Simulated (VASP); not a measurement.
# Run report: NbRh, efg calculation (part 1 of 2)

System: NbRh (P4/mmm, 2 atoms in the cell).
Method: Kohn-Sham DFT of a periodic cell, BLYP with D3, VASP PAW PBE potentials, gw, no spin polarisation (VASP 6.6.1).

The structure derives from an entry of the Crystallography Open Database.

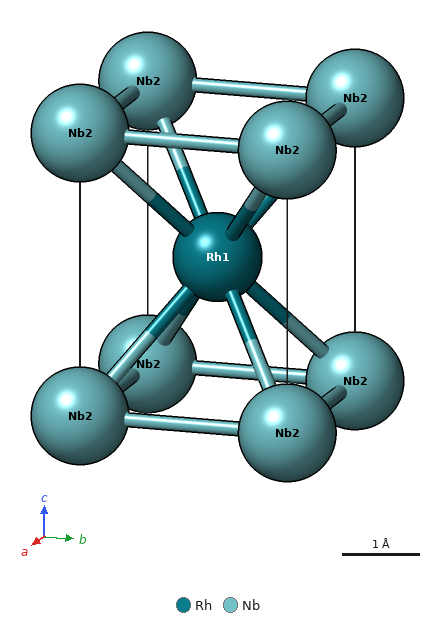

Figure 1. The structure (ball-and-stick view of the cell of the calculation, seen slightly off an axis; atoms are numbered from 1 in the order of the input). Near neighbours in the crystal (not all of them lie inside the picture): Rh has 8 Nb at 2.77 Å and 4 Rh at 2.84 Å; Nb has 4 Nb at 2.84 Å and 8 Rh at 2.77 Å.

### INCAR
```
SYSTEM = NbRh
PREC = Accurate
ENCUT = 600
EDIFF = 1E-8
ISMEAR = -5
SIGMA = 0.05
LREAL = .FALSE.
LASPH = .TRUE.
NELM = 80
ALGO = Normal
ISIF = 2
LWAVE = .FALSE.
LCHARG = .FALSE.
GGA = B5
ALDAX = 1.0
AGGAX = 1.0
AGGAC = 1.0
ALDAC = 0.0
IVDW = 11
VDW_S6 = 1.0
VDW_S8 = 1.682
VDW_SR = 1.094
VDW_SR8 = 1.0
LEFG = .TRUE.
```

### KPOINTS
```
Automatic mesh
0
G
  9 9 7
  0 0 0
```

### POSCAR
```
NbRh
1.0
    2.8420000000      0.0000000000      0.0000000000
    0.0000000000      2.8420000000      0.0000000000
    0.0000000000      0.0000000000      3.8090000000
Rh Nb
1 1
Direct
    0.5000000000      0.5000000000      0.5000000000
    0.0000000000      0.0000000000      0.0000000000
```

Run as:
```bash
cat potpaw_PBE.64/Rh_sv_GW/POTCAR potpaw_PBE.64/Nb_sv_GW/POTCAR > POTCAR
mpirun -np 1 vasp_std > vasp.out
```

### OSZICAR
```
N       E                     dE             d eps       ncg     rms          rms(c)
DAV:   1     0.575142458121E+03    0.57514E+03   -0.19869E+04  2312   0.206E+03
DAV:   2     0.432049591703E+02   -0.53194E+03   -0.51365E+03  2431   0.980E+02
DAV:   3    -0.147442337196E+02   -0.57949E+02   -0.54665E+02  3607   0.272E+02
DAV:   4    -0.179546974774E+02   -0.32105E+01   -0.30264E+01  3553   0.708E+01
DAV:   5    -0.181068300791E+02   -0.15213E+00   -0.14341E+00  3512   0.130E+01    0.660E+01
DAV:   6    -0.169780946092E+02    0.11287E+01   -0.10867E+01  3208   0.459E+01    0.311E+01
DAV:   7    -0.188178324735E+02   -0.18397E+01   -0.23236E+01  3864   0.501E+01    0.190E+01
DAV:   8    -0.163567947571E+02    0.24610E+01   -0.13188E+01  3573   0.409E+01    0.110E+01
DAV:   9    -0.163493472677E+02    0.74475E-02   -0.31453E-01  3053   0.620E+00    0.587E+00
DAV:  10    -0.163209407002E+02    0.28407E-01   -0.18049E-01  3486   0.452E+00    0.186E+00
DAV:  11    -0.163209670963E+02   -0.26396E-04   -0.53970E-03  3393   0.102E+00    0.232E+00
DAV:  12    -0.163218216231E+02   -0.85453E-03   -0.17107E-03  3955   0.399E-01    0.124E+00
DAV:  13    -0.163214108569E+02    0.41077E-03   -0.27475E-04  3680   0.170E-01    0.868E-01
DAV:  14    -0.163213215354E+02    0.89321E-04   -0.47000E-05  3836   0.898E-02    0.461E-01
DAV:  15    -0.163213219981E+02   -0.46269E-06   -0.51540E-06  3765   0.330E-02    0.270E-01
DAV:  16    -0.163213096195E+02    0.12379E-04   -0.41650E-06  3865   0.316E-02    0.645E-02
DAV:  17    -0.163212830786E+02    0.26541E-04   -0.26078E-06  3986   0.180E-02    0.132E-02
DAV:  18    -0.163212755817E+02    0.74968E-05   -0.26296E-07  3463   0.526E-03    0.750E-03
DAV:  19    -0.163212714212E+02    0.41606E-05   -0.40282E-08  2122   0.250E-03    0.370E-03
DAV:  20    -0.163212727615E+02   -0.13403E-05   -0.73105E-09  1484   0.168E-03    0.119E-03
DAV:  21    -0.163212729686E+02   -0.20712E-06   -0.18685E-09  1431   0.723E-04    0.933E-04
DAV:  22    -0.163212730325E+02   -0.63906E-07   -0.76447E-10  1386   0.616E-04    0.577E-04
DAV:  23    -0.163212730030E+02    0.29527E-07   -0.49369E-10  1368   0.315E-04    0.390E-05
DAV:  24    -0.163212729934E+02    0.95897E-08   -0.27383E-10  1362   0.360E-04
   1 F= -.18605409E+02 E0= -.18605409E+02  d E =0.000000E+00
```

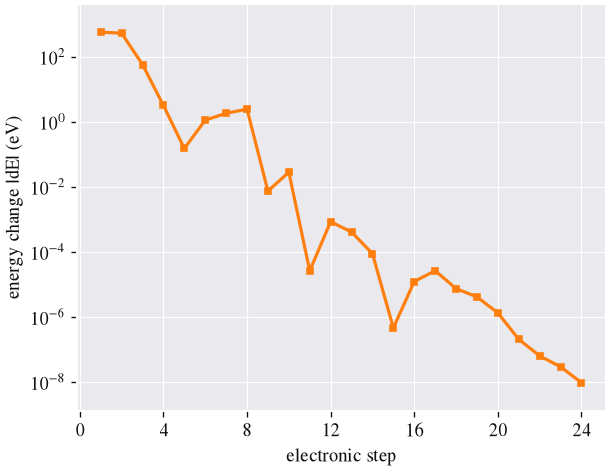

Figure 2. Convergence of the self-consistent field: energy change |dE| against the electronic step. It takes 24 electronic steps. The density is held fixed in the first few steps, and dE rises again when its update begins.

### Parts of OUTCAR
```
SYSTEM = NbRh
   PREC = Accurate
   ENCUT = 600
   EDIFF = 1E-8
   ISMEAR = -5
   LREAL = .FALSE.
   LASPH = .TRUE.
   NELM = 80
   ISIF = 2
   GGA = B5
   IVDW = 11
   VDW_S6 = 1.0
   VDW_S8 = 1.682
   VDW_SR = 1.094
   VDW_SR8 = 1.0
     VDW_S6 = 1
     VDW_S8 = 1.682
     VDW_SR = 1.094
     VDW_SR8 = 1
 IVDW          = 11
 VDW_S6        =  1.00000000  s6, scaling of the dipole-dipole dispersion
 VDW_S8        =  1.68200000  s8, scaling of the dipole-quadrupole dispersion
 VDW_RADIUS    = 50.20216178  two-body interaction cutoff (in Angstroms)
 VDW_CNRADIUS  = 21.16708996  CN, coordination number cutoff (in Angstroms)

 ion  position               nearest neighbor table
   1  0.500  0.500  0.500-
   2  0.000  0.000  0.000-

  LATTYP: Found a simple tetragonal cell.
 ALAT       =     2.8420000000
 C/A-ratio  =     1.3402533427

  Lattice vectors:

 A1 = (   2.8420000000,   0.0000000000,   0.0000000000)
 A2 = (   0.0000000000,   2.8420000000,   0.0000000000)
 A3 = (   0.0000000000,   0.0000000000,   3.8090000000)

Analysis of symmetry for initial positions (statically):
=====================================================================
 Subroutine PRICEL returns:
 Original cell was already a primitive cell.

 Routine SETGRP: Setting up the symmetry group for a
 simple tetragonal supercell.

 Subroutine GETGRP returns: Found 16 space group operations
 (whereof 16 operations were pure point group operations)
 out of a pool of 16 trial point group operations.

The static configuration has the point symmetry D_4h.

Analysis of symmetry for dynamics (positions and initial velocities):
=====================================================================
 Subroutine PRICEL returns:
 Original cell was already a primitive cell.

 Routine SETGRP: Setting up the symmetry group for a
 simple tetragonal supercell.

 Subroutine GETGRP returns: Found 16 space group operations
 (whereof 16 operations were pure point group operations)
 out of a pool of 16 trial point group operations.

The dynamic configuration has the point symmetry D_4h.

 Subroutine INISYM returns: Found 16 space group operations
 (whereof 16 operations are pure point group operations),
 and found     1 'primitive' translations

----------------------------------------------------------------------------------------

                                     Primitive cell

  volume of cell :      30.7652

  direct lattice vectors                    reciprocal lattice vectors
     2.842000000  0.000000000  0.000000000     0.351864884  0.000000000  0.000000000
     0.000000000  2.842000000  0.000000000     0.000000000  0.351864884  0.000000000
     0.000000000  0.000000000  3.809000000     0.000000000  0.000000000  0.262536099

  length of vectors
     2.842000000  2.842000000  3.809000000     0.351864884  0.351864884  0.262536099

  position of ions in fractional coordinates (direct lattice)
     0.500000000  0.500000000  0.500000000
     0.000000000  0.000000000  0.000000000

  ion indices of the primitive-cell ions
   primitive index   ion index
                 1           1
                 2           2

----------------------------------------------------------------------------------------

 KPOINTS: Automatic mesh

Automatic generation of k-mesh.
 Grid dimensions read from file:
 generate k-points for:    9    9    7

 Generating k-lattice:

  Cartesian coordinates                     Fractional coordinates (reciprocal lattice)
     0.039096098  0.000000000  0.000000000     0.111111111  0.000000000  0.000000000
     0.000000000  0.039096098  0.000000000     0.000000000  0.111111111  0.000000000
     0.000000000  0.000000000  0.037505157     0.000000000  0.000000000  0.142857143

  Length of vectors
     0.039096098  0.039096098  0.037505157

  Shift w.r.t. Gamma in fractional coordinates (k-lattice)
     0.000000000  0.000000000  0.000000000

 TETIRR: Found    834 inequivalent tetrahedra from     3402

 Subroutine IBZKPT returns following result:
 ===========================================

 Found     60 irreducible k-points:

 Following reciprocal coordinates:
            Coordinates               Weight
  0.000000  0.000000  0.000000      1.000000
  0.111111  0.000000  0.000000      4.000000
  0.222222  0.000000  0.000000      4.000000
  0.333333  0.000000  0.000000      4.000000
  0.444444  0.000000  0.000000      4.000000
  0.111111  0.111111  0.000000      4.000000
  0.222222  0.111111  0.000000      8.000000
  0.333333  0.111111  0.000000      8.000000
  0.444444  0.111111  0.000000      8.000000
  0.222222  0.222222  0.000000      4.000000
  0.333333  0.222222  0.000000      8.000000
  0.444444  0.222222  0.000000      8.000000
  0.333333  0.333333  0.000000      4.000000
  0.444444  0.333333  0.000000      8.000000
  0.444444  0.444444  0.000000      4.000000
  0.000000  0.000000  0.142857      2.000000
  0.111111  0.000000  0.142857      8.000000
  0.222222  0.000000  0.142857      8.000000
  0.333333  0.000000  0.142857      8.000000
  0.444444  0.000000  0.142857      8.000000
  0.111111  0.111111  0.142857      8.000000
  0.222222  0.111111  0.142857     16.000000
  0.333333  0.111111  0.142857     16.000000
  0.444444  0.111111  0.142857     16.000000
 [... further k-points ...]
```
